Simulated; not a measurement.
# Be2SO3: a trial structure relaxed, part 2 of 4

Aim: relax a trial structure of Be2SO3 and see where it ends.

DFT PBE, scalar-relativistic, plane waves, PAW.

### 4 Rough relaxation on the coarse mesh

input.yaml reads:

```yaml
crystal:
  lattice:
    - [5.1493499, 0.0, 0.0]
    - [-2.57467495, 4.45946782, 0.0]
    - [0.0, 0.0, 2.88685259]
  atoms:
    - { symbol: Be, position: [0.33333333, 0.66666667, 0.5] }
    - { symbol: Be, position: [0.66666667, 0.33333333, 0.5] }
    - { symbol: S, position: [0.0, 0.0, 0.5] }
    - { symbol: O, position: [0.0, 0.5, 0.0], spin: 1.0 }
    - { symbol: O, position: [0.5, 0.0, 0.0], spin: 1.0 }
    - { symbol: O, position: [0.5, 0.5, 0.0], spin: 1.0 }
basis:
  ecutwfc: 420
kpoints:
  mp_grid: { grid: [6, 6, 6] }
hamiltonian:
  xc: pbe
scf:
  occupations: { method: gaussian, width: 0.1 }
  lower_state_search: "off"
output:
  forces: true
  stress: true
  eigenvalues: true
  populations: true
magnetization:
  spin_polarized: true
relax:
  adjacent_minimum: "off"
  f_tol: 0.04
  max_steps: 70
  cell: { stress_tol: 0.4 }
```

On the command line:

```sh
$ dft run input.yaml --threads 1 --pin off --max-ram 2560MiB --backend cpu --events-out ev --progress --plain --runs-dir out
```

Output:

```text
Warning: RAYON_NUM_THREADS=1 ignored (pool sized by the plan → 1); use --threads N
Engine: dft, x86_64-unknown-linux-gnu
Pseudopotentials: kind: paw
Pseudopotential: Be, paw, valence charge 2, recommended cutoff 420 eV (normal), Be.paw
Pseudopotential: S, paw, valence charge 6, recommended cutoff 420 eV (normal), S.paw
Pseudopotential: O, paw, valence charge 6, recommended cutoff 420 eV (normal), O.paw
Functional definition: PBE
  parameter kappa = 0.804
  parameter beta = 0.06672455060314922
  exchange = pbe_x(kappa = kappa, mu = beta*pi^2/3)
  correlation = pbe_c(beta = beta)
Crystal: 6 atoms, lattice volume = 66.292 Å³
Basis set: ecut = 420 eV, 1287 PW (Γ), exchange–correlation on 72×72×40 points (8 copies of the dense FFT grid, shifted against one another)
Bands: 22, of which v1, the nominal top of the filled ones, is band 14 counted from 1 (13 counted from 0)
Symmetry: 24 space group operations
Space group: P6/mmm (ITA 191), of the structure as read, at distance tolerance 4.0e-5 Å
Magnetic group: BNS 191.233 (UNI 1463), of the structure as read, at distance tolerance 4.0e-5 Å
k-points: 28 of 216
Non-local potential: Be, projectors of the file, l = 0: 2, l = 1: 2, l = 2: 1
Non-local potential: S, projectors of the file, l = 0: 2, l = 1: 2, l = 2: 2
Non-local potential: O, projectors of the file, l = 0: 2, l = 1: 2, l = 2: 1
PAW form: soft (Blöchl's): semilocal exchange-correlation on the pseudo side does not see the compensation charge
PAW one-centre angular grid: Be, 110 points (default); XC on 64 Gauss nodes
PAW one-centre angular grid: S, 110 points (default); XC on 64 Gauss nodes
PAW one-centre angular grid: O, 110 points (default); XC on 64 Gauss nodes
Initial density: superposition of atomic densities (chi_scale 0.1, normalization cell, long waves kept (reshape's long-wave potential 0.11 eV rms))
Starting moments: Σ|m| = 3 μB on 3 of 6 sites
Initial wavefunctions: pseudopotential atomic-orbital guess
Functional: x = pbe(κ = 0.804, μ = 0.2195149727645171), c = pbe(β = 0.06672455060314922)
SCF iter   1: F=—  HF=-2784.361113 eV  |F-HF|=—  |Δ(HF+E_count)|=         —  Δρ=8.11e-2 (↑2.22e-2 ↓8.11e-2)  dr2=7.24e0  dr2_m=1.16e0  M=0.812 μB ∫|m|=1.138 μB  β_m=0.30  ethr=3.10e-3  ⟨swp⟩=6.4  Hψ=6023  notcnv=0
preconditioner: auto → none  [metal: Δε(μ)=0.021 eV  Ē_g=12.909 eV  σ=0.100 eV  W_gap=0.12  n_scr=8 (ndim 8)  ℏωp=24.1 eV  f_vac=0.000  D(μ)=5.25/eV (n_scr^D=68)  sad-step TF]
SCF iter   2: F=—  HF=-2783.973293 eV  |F-HF|=—  |Δ(HF+E_count)|=   3.88e-1  Δρ=3.05e-2 (↑2.34e-2 ↓3.05e-2)  dr2=5.52e-1  dr2_m=2.02e-1  M=1.877 μB ∫|m|=2.049 μB  β_m=0.30  ethr=3.10e-3  ⟨swp⟩=2.7  Hψ=2646  notcnv=0  defer=113
SCF iter   3: F=—  HF=-2783.990037 eV  |F-HF|=—  |Δ(HF+E_count)|=   1.67e-2  Δρ=2.17e-2 (↑1.45e-2 ↓2.17e-2)  dr2=1.77e-1  dr2_m=1.31e-1  M=1.824 μB ∫|m|=1.995 μB  β_m=0.30  ethr=1.97e-3  ⟨swp⟩=1.9  Hψ=1515  notcnv=0  defer=116
SCF iter   4: F=—  HF=-2784.021179 eV  |F-HF|=—  |Δ(HF+E_count)|=   3.11e-2  Δρ=1.12e-2 (↑1.11e-2 ↓1.12e-2)  dr2=1.44e-2  dr2_m=7.29e-2  M=1.854 μB ∫|m|=2.012 μB  β_m=0.30  ethr=6.33e-4  ⟨swp⟩=2.8  Hψ=2200  notcnv=0  defer=123
SCF iter   5: F=—  HF=-2784.044560 eV  |F-HF|=—  |Δ(HF+E_count)|=   2.34e-2  Δρ=8.55e-3 (↑8.55e-3 ↓8.06e-3)  dr2=1.25e-3  dr2_m=4.14e-2  M=1.916 μB ∫|m|=2.063 μB  β_m=1.00  ethr=5.14e-5  ⟨swp⟩=2.0  Hψ=1710  notcnv=0  defer=123
SCF iter   6: F=—  HF=-2784.081581 eV  |F-HF|=—  |Δ(HF+E_count)|=   3.70e-2  Δρ=4.14e-3 (↑3.33e-3 ↓4.14e-3)  dr2=3.73e-3  dr2_m=7.98e-3  M=2.067 μB ∫|m|=2.204 μB  β_m=1.00  ethr=4.46e-6  ⟨swp⟩=2.1  Hψ=2025  notcnv=0  defer=123
SCF iter   7: F=—  HF=-2784.095225 eV  |F-HF|=—  |Δ(HF+E_count)|=   1.36e-2  Δρ=2.87e-3 (↑2.78e-3 ↓2.87e-3)  dr2=1.92e-3  dr2_m=4.55e-3  M=2.211 μB ∫|m|=2.340 μB  β_m=1.00  ethr=4.46e-6  ⟨swp⟩=2.0  Hψ=2131  notcnv=0  defer=122
SCF iter   8: F=—  HF=-2784.102280 eV  |F-HF|=—  |Δ(HF+E_count)|=   7.06e-3  Δρ=2.20e-3 (↑2.20e-3 ↓1.95e-3)  dr2=1.32e-4  dr2_m=2.57e-3  M=2.324 μB ∫|m|=2.450 μB  β_m=1.00  ethr=4.46e-6  ⟨swp⟩=2.0  Hψ=1883  notcnv=0  defer=122
SCF iter   9: F=—  HF=-2784.105498 eV  |F-HF|=—  |Δ(HF+E_count)|=   3.22e-3  Δρ=1.53e-3 (↑1.53e-3 ↓1.39e-3)  dr2=3.90e-5  dr2_m=1.27e-3  M=2.400 μB ∫|m|=2.528 μB  β_m=1.00  ethr=4.73e-7  ⟨swp⟩=2.2  Hψ=2016  notcnv=0  defer=122
SCF iter  10: F=—  HF=-2784.107276 eV  |F-HF|=—  |Δ(HF+E_count)|=   1.78e-3  Δρ=1.29e-3 (↑1.29e-3 ↓1.01e-3)  dr2=3.35e-4  dr2_m=7.52e-4  M=2.456 μB ∫|m|=2.585 μB  β_m=1.00  ethr=1.39e-7  ⟨swp⟩=2.2  Hψ=2047  notcnv=0  defer=122
SCF iter  11: F=—  HF=-2784.108536 eV  |F-HF|=—  |Δ(HF+E_count)|=   1.26e-3  Δρ=1.23e-3 (↑1.23e-3 ↓8.49e-4)  dr2=8.27e-4  dr2_m=5.39e-4  M=2.502 μB ∫|m|=2.633 μB  β_m=1.00  ethr=1.39e-7  ⟨swp⟩=2.0  Hψ=1922  notcnv=0  defer=122
SCF iter  12: F=—  HF=-2784.109558 eV  |F-HF|=—  |Δ(HF+E_count)|=   1.02e-3  Δρ=1.41e-3 (↑1.41e-3 ↓8.38e-4)  dr2=1.18e-3  dr2_m=5.44e-4  M=2.545 μB ∫|m|=2.677 μB  β_m=1.00  ethr=1.39e-7  ⟨swp⟩=2.0  Hψ=1898  notcnv=0  defer=122
SCF iter  13: F=—  HF=-2784.110200 eV  |F-HF|=—  |Δ(HF+E_count)|=   6.42e-4  Δρ=1.24e-3 (↑1.24e-3 ↓9.28e-4)  dr2=7.40e-4  dr2_m=4.94e-4  M=2.583 μB ∫|m|=2.716 μB  β_m=1.00  ethr=1.39e-7  ⟨swp⟩=2.0  Hψ=1896  notcnv=0  defer=122
SCF iter  14: F=—  HF=-2784.110684 eV  |F-HF|=—  |Δ(HF+E_count)|=   4.84e-4  Δρ=9.82e-4 (↑9.82e-4 ↓8.93e-4)  dr2=5.41e-4  dr2_m=3.84e-4  M=2.616 μB ∫|m|=2.750 μB  β_m=1.00  ethr=1.39e-7  ⟨swp⟩=2.0  Hψ=1897  notcnv=0  defer=122
SCF iter  15: F=—  HF=-2784.111326 eV  |F-HF|=—  |Δ(HF+E_count)|=   6.42e-4  Δρ=1.05e-3 (↑1.05e-3 ↓9.76e-4)  dr2=1.12e-3  dr2_m=3.30e-4  M=2.646 μB ∫|m|=2.781 μB  β_m=0.30  ethr=1.39e-7  ⟨swp⟩=2.0  Hψ=1904  notcnv=0  defer=122
Mixer restart at iter 15: flushing history
spin-set hold released at iteration 15 (site moments' squared step at or under half its running peak, from the soft ceiling on): the magnetisation degrees of freedom join the quasi-Newton model from the next iteration; the mixer history was flushed
SCF iter  16: F=—  HF=-2784.111683 eV  |F-HF|=—  |Δ(HF+E_count)|=   3.57e-4  Δρ=8.91e-4 (↑8.91e-4 ↓6.18e-4)  dr2=5.00e-4  dr2_m=2.28e-4  M=2.652 μB ∫|m|=2.789 μB  β_m=0.44  ethr=1.39e-7  ⟨swp⟩=2.3  Hψ=2006  notcnv=0  defer=122
SCF iter  17: F=—  HF=-2784.112176 eV  |F-HF|=—  |Δ(HF+E_count)|=   4.93e-4  Δρ=1.24e-3 (↑7.00e-4 ↓1.24e-3)  dr2=1.36e-3  dr2_m=4.28e-4  M=2.670 μB ∫|m|=2.807 μB  β_m=0.41  ethr=1.39e-7  ⟨swp⟩=2.1  Hψ=1969  notcnv=0  defer=120
SCF iter  18: F=—  HF=-2784.112462 eV  |F-HF|=—  |Δ(HF+E_count)|=   2.87e-4  Δρ=7.18e-4 (↑7.18e-4 ↓6.33e-4)  dr2=5.62e-6  dr2_m=2.77e-4  M=2.694 μB ∫|m|=2.832 μB  β_m=0.75  ethr=1.39e-7  ⟨swp⟩=2.0  Hψ=1940  notcnv=0  defer=120
SCF iter  19: F=—  HF=-2784.112891 eV  |F-HF|=—  |Δ(HF+E_count)|=   4.28e-4  Δρ=6.61e-4 (↑5.00e-4 ↓6.61e-4)  dr2=7.70e-5  dr2_m=1.94e-4  M=2.735 μB ∫|m|=2.876 μB  β_m=0.11  ethr=2.01e-8  ⟨swp⟩=2.5  Hψ=2200  notcnv=0  defer=120
SCF iter  20: F=—  HF=-2784.113007 eV  |F-HF|=—  |Δ(HF+E_count)|=   1.16e-4  Δρ=4.69e-4 (↑4.32e-4 ↓4.69e-4)  dr2=1.15e-5  dr2_m=1.22e-4  M=2.749 μB ∫|m|=2.891 μB  β_m=0.41  ethr=2.01e-8  ⟨swp⟩=2.0  Hψ=1906  notcnv=0  defer=120
SCF iter  21: F=—  HF=-2784.113323 eV  |F-HF|=—  |Δ(HF+E_count)|=   3.16e-4  Δρ=1.17e-4 (↑6.39e-5 ↓1.17e-4)  dr2=1.32e-5  dr2_m=3.47e-6  M=2.808 μB ∫|m|=2.954 μB  β_m=0.72  ethr=2.01e-8  ⟨swp⟩=3.1  Hψ=2467  notcnv=0  defer=120
SCF iter  22: F=—  HF=-2784.113311 eV  |F-HF|=—  |Δ(HF+E_count)|=   1.19e-5  Δρ=7.92e-5 (↑4.47e-5 ↓7.92e-5)  dr2=3.77e-6  dr2_m=2.05e-6  M=2.824 μB ∫|m|=2.971 μB  β_m=0.86  ethr=2.01e-8  ⟨swp⟩=2.0  Hψ=1925  notcnv=0  defer=120
SCF iter  23: F=—  HF=-2784.113310 eV  |F-HF|=—  |Δ(HF+E_count)|=   6.89e-7  Δρ=4.34e-5 (↑4.34e-5 ↓3.63e-5)  dr2=8.87e-8  dr2_m=9.28e-7  M=2.816 μB ∫|m|=2.963 μB  β_m=0.92  ethr=3.57e-10  ⟨swp⟩=8.0  Hψ=6256  notcnv=0
SCF iter  24: F=—  HF=-2784.113312 eV  |F-HF|=—  |Δ(HF+E_count)|=   1.80e-6  Δρ=9.76e-6 (↑1.25e-6 ↓9.76e-6)  dr2=1.17e-7  dr2_m=1.60e-8  M=2.820 μB ∫|m|=2.967 μB  β_m=0.96  ethr=3.17e-10  ⟨swp⟩=5.5  Hψ=5125  notcnv=0
iter 25 did not close the SCF: its close was put off for a magnetic moment that had not settled (scf_convergence_deferred on its scf_iter line)
SCF iter  25: F=-2784.113312 eV  HF=-2784.113312 eV  |F-HF|=3.45e-9  |Δ(HF+E_count)|=   1.13e-8  Δρ=3.69e-6 (↑3.69e-6 ↓3.08e-6)  dr2=1.09e-9  dr2_m=6.24e-9  M=2.820 μB ∫|m|=2.967 μB  β_m=0.98  ethr=3.17e-10  ⟨swp⟩=2.0  Hψ=3721  notcnv=0
SCF iter  26: F=-2784.113312 eV  HF=-2784.113312 eV  |F-HF|=3.05e-10  |Δ(HF+E_count)|=   1.08e-8  Δρ=1.11e-6 (↑1.11e-6 ↓9.78e-7)  dr2=1.40e-10  dr2_m=6.09e-10  M=2.821 μB ∫|m|=2.968 μB  ethr=3.88e-12  ⟨swp⟩=1.0  Hψ=3481  notcnv=0
SCF 1 converged in 26 iterations: F = -2784.113312 eV  dr2 = 1.40e-10
relax step   1: F+E_penalty+E_count = -2784.11331223 eV  Δ(F+E_penalty+E_count) = +0.000e0 eV  max|allowed force component| = 2.776e-17 eV/Å  Δτ_max = 0.0000 Å  P = -22.748 GPa  Ω = 66.292 Å³  (26 SCF iters, dr2 threshold 1.00e-7 eV, accepted)
[... from here on, the SCF cycles and remarks between the steps are left out ...]
relax step   2: F+E_penalty+E_count = -2785.08998108 eV  Δ(F+E_penalty+E_count) = -9.767e-1 eV  max|allowed force component| = 3.701e-17 eV/Å  Δτ_max = 0.0000 Å  P = -20.736 GPa  Ω = 62.182 Å³  energy of the carried Pulay correction = +1.505e-2 eV  (12 SCF iters, dr2 threshold 6.00e-7 eV, accepted)
relax step   3: F+E_penalty+E_count = -2785.91195699 eV  Δ(F+E_penalty+E_count) = -8.220e-1 eV  max|allowed force component| = 1.249e-16 eV/Å  Δτ_max = 0.0000 Å  P = -15.440 GPa  Ω = 57.550 Å³  energy of the carried Pulay correction = +3.324e-2 eV  (14 SCF iters, dr2 threshold 6.00e-7 eV, accepted)
relax step   4: F+E_penalty+E_count = -2786.53027491 eV  Δ(F+E_penalty+E_count) = -6.183e-1 eV  max|allowed force component| = 2.082e-17 eV/Å  Δτ_max = 0.0000 Å  P = -10.770 GPa  Ω = 53.586 Å³  energy of the carried Pulay correction = +4.992e-2 eV  (29 SCF iters, dr2 threshold 6.00e-7 eV, accepted)
relax step   5: F+E_penalty+E_count = -2786.83852913 eV  Δ(F+E_penalty+E_count) = -3.083e-1 eV  max|allowed force component| = 4.549e-17 eV/Å  Δτ_max = 0.0000 Å  P = -0.448 GPa  Ω = 50.049 Å³  energy of the carried Pulay correction = +6.577e-2 eV  (15 SCF iters, dr2 threshold 6.00e-7 eV, accepted)
relax step   6: F+E_penalty+E_count = -2786.85348263 eV  Δ(F+E_penalty+E_count) = -1.495e-2 eV  max|allowed force component| = 8.095e-17 eV/Å  Δτ_max = 0.0000 Å  P = -0.081 GPa  Ω = 50.317 Å³  energy of the carried Pulay correction = +6.445e-2 eV  (14 SCF iters, dr2 threshold 6.00e-7 eV, accepted)
relax step   7: F+E_penalty+E_count = -2786.85647145 eV  Δ(F+E_penalty+E_count) = -2.989e-3 eV  max|allowed force component| = 4.086e-17 eV/Å  Δτ_max = 0.0000 Å  P = -0.043 GPa  Ω = 50.204 Å³  energy of the carried Pulay correction = +6.499e-2 eV  (9 SCF iters, dr2 threshold 6.00e-7 eV, accepted)
relax step   8: F+E_penalty+E_count = -2786.85657279 eV  Δ(F+E_penalty+E_count) = -1.013e-4 eV  max|allowed force component| = 2.853e-17 eV/Å  Δτ_max = 0.0000 Å  P = +0.060 GPa  Ω = 50.062 Å³  energy of the carried Pulay correction = +6.567e-2 eV  (9 SCF iters, dr2 threshold 6.00e-7 eV, rejected (line search))
relax step   9: F+E_penalty+E_count = -2786.85756868 eV  Δ(F+E_penalty+E_count) = -1.097e-3 eV  max|allowed force component| = 1.696e-17 eV/Å  Δτ_max = 0.0000 Å  P = +0.343 GPa  Ω = 50.042 Å³  energy of the carried Pulay correction = +6.575e-2 eV  (8 SCF iters, accepted)
relax step  10: F+E_penalty+E_count = -2786.85717262 eV  Δ(F+E_penalty+E_count) = +3.961e-4 eV  max|allowed force component| = 7.787e-17 eV/Å  Δτ_max = 0.0000 Å  P = -0.042 GPa  Ω = 50.152 Å³  energy of the carried Pulay correction = +6.524e-2 eV  (7 SCF iters, dr2 threshold 6.00e-7 eV, accepted)
relax step  11: F+E_penalty+E_count = -2786.84249877 eV  Δ(F+E_penalty+E_count) = +1.467e-2 eV  max|allowed force component| = 6.476e-17 eV/Å  Δτ_max = 0.0000 Å  P = -0.685 GPa  Ω = 50.152 Å³  stress off target by 8.18e-1 GPa  SCF on the basis re-selected at this cell (its energy is not comparable with the rows above)  (6 SCF iters)
relax step  12: F+E_penalty+E_count = -2786.84403452 eV  Δ(F+E_penalty+E_count) = -1.536e-3 eV  max|allowed force component| = 5.782e-17 eV/Å  Δτ_max = 0.0000 Å  P = +0.166 GPa  Ω = 49.898 Å³  energy of the carried Pulay correction = +1.129e-3 eV  (8 SCF iters, dr2 threshold 6.00e-7 eV, accepted)
relax step  13: F+E_penalty+E_count = -2786.84275428 eV  Δ(F+E_penalty+E_count) = +1.280e-3 eV  max|allowed force component| = 4.472e-17 eV/Å  Δτ_max = 0.0000 Å  P = +0.131 GPa  Ω = 49.898 Å³  stress off target by 1.33e-1 GPa  SCF on the basis re-selected at this cell (its energy is not comparable with the rows above)  (5 SCF iters)
basis re-selected at this cell: Δ(F+E_penalty+E_count) = +1.280e-3 eV, ΔP = -0.035 GPa vs the last step (what re-selecting the basis moved, of the pressure what is left beyond the Pulay correction that the steps carried, after the strain that the cell walked since its last selection, with what the two solves' SCF thresholds leave and, on support functions, any second-order correction that the steps lacked; it is no measure of the basis error at this ecutwfc). This SCF's stress stands 1.33e-1 GPa from its target on what of the cell is left free (relax.cell.stress_tol is 4.00e-1 GPa) and its largest allowed force component is 4.47e-17 eV/Å (relax.f_tol is 4.00e-2 eV/Å): within both
SCF converged after 5 iterations
Magnetization: 0.0005 μB (14.0002 up, 13.9998 down)
Absolute magnetization: 0.0005 μB (∫|ρ↑−ρ↓|, with the PAW one-centre terms)
Spin contamination: 0.0000 ħ² per cell (⟨S²⟩ above its minimum at these occupations)
Per-site moments (μB) at R_I (Å): [(-2.9853645295146096e-8, 0.7612318989090954), (-2.985364530554678e-8, 0.7612318989090954), (0.0002770522766865557, 0.9405831180991346), (2.394663765183011e-5, 0.7612318989090954), (2.3946637651840503e-5, 0.7612318989090954), (2.3946637651873788e-5, 0.7612318989090954)]
Free energy (F): -2786.842754 eV
Harris-Foulkes:  -2786.842754 eV  (|F-HF|=1.82e-10)
Internal energy: -2786.828865 eV  (E = F + TS)
E sigma→0 (E₀):  -2786.835810 eV
Entropy (-TS):   -0.013889 eV (-2.315 meV/atom)
Fermi energy:    8.014185 eV
--- Per-component energies (eV) ---
  E_band       = 23.579016
  E_kinetic    = 668.638552
  E_local      = -1001.082239  (includes V_loc(G=0)·N_el)
  E_nonlocal   = 181.978951
  E_hartree    = 347.941459
  E_xc         = -355.599742
  E_vxc        = -408.699968  (∫ρ·V_xc dr)
  E_paw        = -1191.835799  (= ΣΔE_a)
  E_vpaw       = -113.146265  (= ΣTr[D̂ρ^β])
  E_aug_tail   = 0.007062  (compensation charges beyond the density's cutoff)
  E_ewald      = -1436.877109
  E_smearing   = -0.013889  (= −TS)
  E_closure    = -0.000000  (closes the sum)
  Σ components = -2786.842754   (vs F -2786.842754, Δ=0.00e0)
--- Forces (eV/Å), atoms counted from 1 ---
  atom   1  Be    -0.00000000    -0.00000000    -0.00000000
  atom   2  Be    -0.00000000     0.00000000     0.00000000
  atom   3  S      0.00000000    -0.00000000     0.00000000
  atom   4  O      0.00000000     0.00000000     0.00000000
  atom   5  O      0.00000000     0.00000000     0.00000000
  atom   6  O     -0.00000000     0.00000000     0.00000000
  max |Σ_I F_I| component: 9.25e-18 eV/Å
--- Stress (GPa, compression-positive) ---
        0.130022       0.000000      -0.000000
        0.000000       0.130022      -0.000000
       -0.000000      -0.000000       0.132598
  P = ⅓ Tr σ = 0.1309 GPa (1.309 kbar)
--- Band table (eV; the first three rows and the last of 56) ---
  k-point 0 ↑: bands = ["-11.9505", "-10.0135", "-10.0135", "-6.6194", "0.0842", "0.8858", "0.8858", "5.6430", "5.6430", "7.0145", "7.5588", "8.5882", "8.5882", "8.6809", "8.6809", "14.8437", "15.3350", "15.4929", "15.4929", "18.7674", "22.3850", "22.3850"]
  k-point 1 ↑: bands = ["-11.5250", "-9.6084", "-9.6084", "-5.9765", "0.3154", "1.5095", "1.5095", "5.5492", "6.0229", "6.0229", "6.7384", "6.7384", "7.2451", "8.7664", "8.7664", "10.3155", "16.2012", "16.5341", "16.5341", "19.9977", "20.3237", "21.2037"]
  k-point 2 ↑: bands = ["-10.4965", "-8.6330", "-8.6330", "-4.1694", "0.8260", "2.2880", "3.2341", "3.2341", "3.6794", "3.6794", "5.0124", "6.8815", "6.8815", "7.7383", "8.4932", "8.4932", "16.3134", "16.9429", "18.0713", "18.0713", "18.6839", "18.6839"]
  k-point 27 ↓: bands = ["-9.0322", "-9.0322", "-8.0539", "-2.1813", "0.5766", "1.2777", "1.2777", "2.4727", "3.5617", "3.5617", "6.6959", "6.7927", "6.8409", "6.8409", "8.3786", "8.3786", "15.8824", "15.8824", "16.2122", "16.2122", "18.2033", "18.8994"]
--- Relaxed structure (11 steps of the walk, 10 accepted, 2 SCFs on fresh bases) ---
  F+E_penalty+E_count = -2786.84275428 eV   max|allowed force component| = 4.472e-17 eV/Å   (the final SCF, on the basis selected at the relaxed cell)
  cell:  # Å, volume = 49.8981 Å³
    - [5.026781237175121, 4.492426441441789e-34, 2.9456023371726275e-33]
    - [-2.5133906185875605, 4.353320250660624, -3.3658214166491726e-34]
    - [1.6513773403230556e-33, 7.3553548780420304e-34, 2.2802014984221444]
  atoms:
    - { symbol: Be, position: [0.3333333333333333, 0.6666666666666666, 0.5] }
    - { symbol: Be, position: [0.6666666666666665, 0.3333333333333333, 0.5] }
    - { symbol: S, position: [2.7231282097907964e-34, -8.614994335583042e-35, 0.5] }
    - { symbol: O, position: [3.04812911717845e-68, 0.5, 1.0691058840368783e-50] }
    - { symbol: O, position: [0.5, -2.1368784905493184e-35, 8.552847072295026e-50] }
    - { symbol: O, position: [0.5, 0.5, 8.552847072295026e-50] }
--- Löwdin populations: 6 sites ---
  site symbol       q [e]    m [muB]
     0     Be      0.4365    -0.0000
     1     Be      0.4365    -0.0000
     2      S      5.6359     0.0004
     3      O      6.9852     0.0000
     4      O      6.9852     0.0000
     5      O      6.9852     0.0000
  spilling = 0.019125 (of n_electrons = 28.000000)
```

Run time: 3.2 min. Hardware: 1 thread of Intel Xeon at 2.50GHz (Skylake/Cascade Lake), shared host; peak memory 0.4 GiB.

Step by step:

```csv
step,energy from step 1 (eV/cell),largest force component (eV/Å),pressure (GPa),volume (Å³)
1,0.0000,0.0000,-22.75,66.29
2,-0.9767,0.0000,-20.74,62.18
3,-1.7986,0.0000,-15.44,57.55
4,-2.4170,0.0000,-10.77,53.59
5,-2.7252,0.0000,-0.45,50.05
6,-2.7402,0.0000,-0.08,50.32
7,-2.7432,0.0000,-0.04,50.20
8,-2.7433,0.0000,0.06,50.06
9,-2.7443,0.0000,0.34,50.04
10,-2.7439,0.0000,-0.04,50.15
11,-2.7292,0.0000,-0.68,50.15
12,-2.7307,0.0000,0.17,49.90
13,-2.7294,0.0000,0.13,49.90
```

Step 1 is the start. Steps 11, 13 each repeat the geometry before them on a plane-wave basis chosen anew, so the energy can jump there without any move. Step 8 was tried and not accepted.

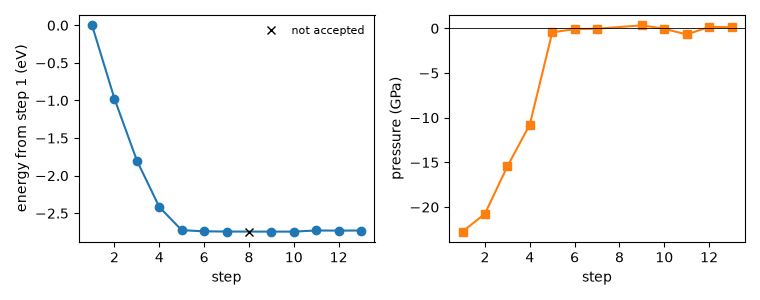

Energy and pressure along the relaxation.

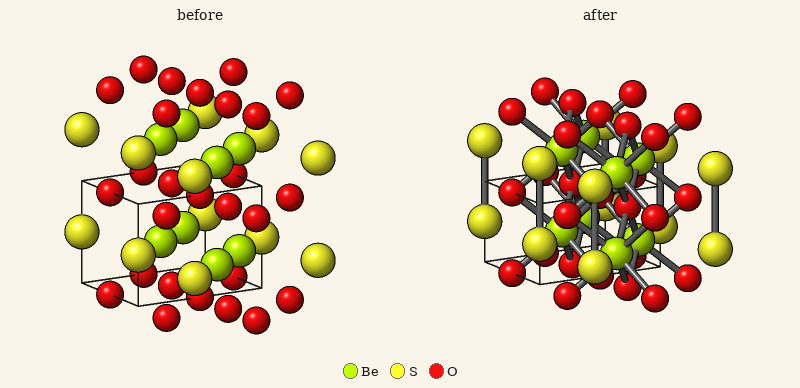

Before and after, at one scale.

|  | before | after | change |
| --- | --- | --- | --- |
| a (Å) | 5.149 | 5.027 | -2.4 % |
| b (Å) | 5.149 | 5.027 | -2.4 % |
| c (Å) | 2.887 | 2.280 | -21.0 % |
| volume (Å³/atom) | 11.05 | 8.32 | -24.7 % |
| shortest distance (Å) | 2.072 | 1.845 | -10.9 % |
| space group (0.01 Å) | P6/mmm | P6/mmm | same |

Forces and stress were held to the start's 24 operations: a distortion of lower symmetry was not tested.

Site by site:

| atom | Löwdin electrons |
| --- | --- |
| Be1 | 0.44 |
| Be2 | 0.44 |
| S3 | 5.64 |
| O4 | 6.99 |
| O5 | 6.99 |
| O6 | 6.99 |

The Löwdin counts miss 0.54 of the 28 electrons, which the atomic orbitals do not span, so they are no charges.

[end of part 2 of 4]
